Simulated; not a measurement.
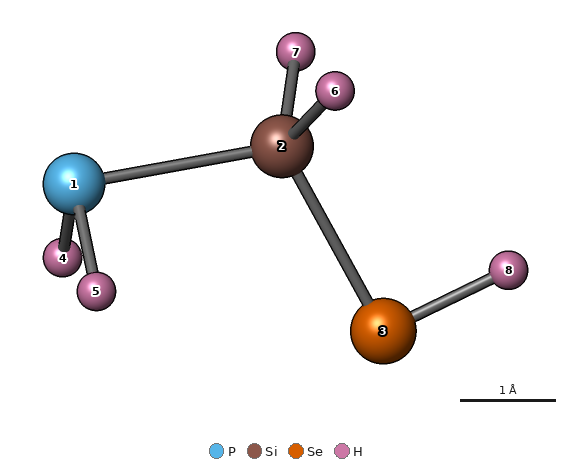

Figure 1. The structure (ball-and-stick view, seen at a tilt; atoms are numbered from 1 in the order of the input). Bond lengths as drawn: H–P 1.42 Å, H–Se 1.47 Å, H–Si 1.49 Å, P–Si 2.25 Å and Se–Si 2.28 Å.

# Single-point calculation of SiPH₅Se

- system: SiPH₅Se, SMILES P[SiH2][SeH]
- method: RKS B97M-V/def2-TZVPP

The geometry comes from this level: PBE0-D4/def2-TZVP.

**Input file**
```yaml
crystal:
  periodic: [false, false, false]
  atoms:
    - {symbol: P, position_ang: [-0.710643, 1.159703, -1.390381]}
    - {symbol: Si, position_ang: [0.664185, 0.105495, 0.040817]}
    - {symbol: Se, position_ang: [-0.522610, -1.391112, 1.289936]}
    - {symbol: H, position_ang: [-1.333496, -0.044310, -1.815551]}
    - {symbol: H, position_ang: [-1.688828, 1.422256, -0.394077]}
    - {symbol: H, position_ang: [1.308575, 1.122520, 0.910943]}
    - {symbol: H, position_ang: [1.720725, -0.585230, -0.742306]}
    - {symbol: H, position_ang: [0.654289, -1.846321, 2.044917]}
basis:
  gaussian: {orbitals: def2-TZVPP}
hamiltonian: {xc: {name: B97M-V}}
output: {orbitals: {seedname: orbitals}}
```

Launch command:
```bash
dft run in.yaml --threads 2 --pin off --events-out ev --progress --plain --max-ram 4352MiB
```

**Log**
```
Functional definition: B97M-V
  name "B97M-V"
  cite "Mardirossian & Head-Gordon, J. Chem. Phys. 142, 074111 (2015) doi:10.1063/1.4907719"
  cite "Becke, J. Chem. Phys. 107, 8554 (1997) doi:10.1063/1.475007"
  cite "Vydrov & Van Voorhis, J. Chem. Phys. 133, 244103 (2010) doi:10.1063/1.3521275"
  # Of w^i u^j: cxij and so on, Table III.
  parameter cx00 = 1.000
  parameter cx01 = 1.308
  parameter cx02 = 1.901
  parameter cx10 = 0.416
  parameter cx11 = 3.070
  parameter css00 = 1.000
  parameter css02 = -1.855
  parameter css10 = -5.668
  parameter css32 = -20.497
  parameter css42 = -20.364
  parameter cos00 = 1.000
  parameter cos01 = 1.573
  parameter cos03 = -6.298
  parameter cos10 = 2.535
  parameter cos32 = -6.427
  parameter b = 6.0
  parameter c = 0.01
  gx(w, u) = cx00 + cx01*u + cx02*u^2 + (cx10 + cx11*u)*w
  gss(w, u) = css00 + css02*u^2 + css10*w + (css32*w^3 + css42*w^4)*u^2
  gos(w, u) = cos00 + cos01*u + cos03*u^3 + cos10*w + cos32*w^3*u^2
  exchange = spin_sum(e_x_unif_s*gx(b97_w, b97_u_x))
  correlation = spin_sum(e_c_pw_mod_same_spin*gss(b97_w, b97_u_same))
      + integral(e_c_pw_mod_opposite_spin*gos(b97_w_opposite, b97_u_opposite)) + vv10(b, c)
1257 factors; their error is unknown
mean field evaluation 1: about -82581.5694 eV, gradient 1.7e1 eV
mean field evaluation 2: about -82582.0337 eV, gradient 1.4e1 eV
mean field evaluation 4: about -82582.6337 eV, gradient 1.5e0 eV
mean field evaluation 8: about -82582.6406 eV, gradient 8.3e-2 eV
mean field evaluation 16: about -82582.5834 eV, gradient 3.0e-4 eV
mean field -82582.58341698 eV, -3034.8539640886 hartree, gradient 2.9e-5 eV, S^2 0.000000; 0 other end points of the search recorded, 0 dependent functions left out
reference -82582.58347646 eV, -3034.8539662743 hartree; 34, 34 occupied and 168, 168 virtual orbitals, 1257 factors
Total energy: -82582.58347646 eV, -3034.8539662743 hartree
```

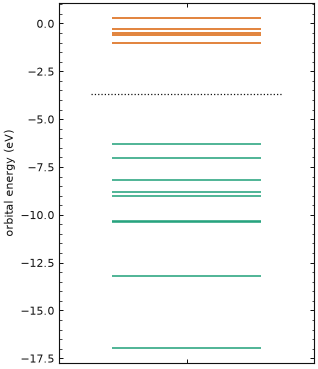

Figure 2. Orbital energies near the frontier; the dotted line parts filled from empty levels, and levels within 0.02 eV of each other stand side by side. Highest filled −6.33 eV, lowest empty −1.00 eV, 5.33 eV apart.

**Results in brief**

| quantity | value |
| --- | --- |
| outcome | converged |
| total energy | −82582.5835 eV |
| SCF solution under orbital rotations | stable |
| HOMO | −6.33 eV |
| LUMO | −1.00 eV |
| hardware | 2 threads of Arm Neoverse V1, 23 GiB of memory available, shared host |
| wall time | 14 s (CPU time 27 s) |
| peak memory | 0.32 GiB |
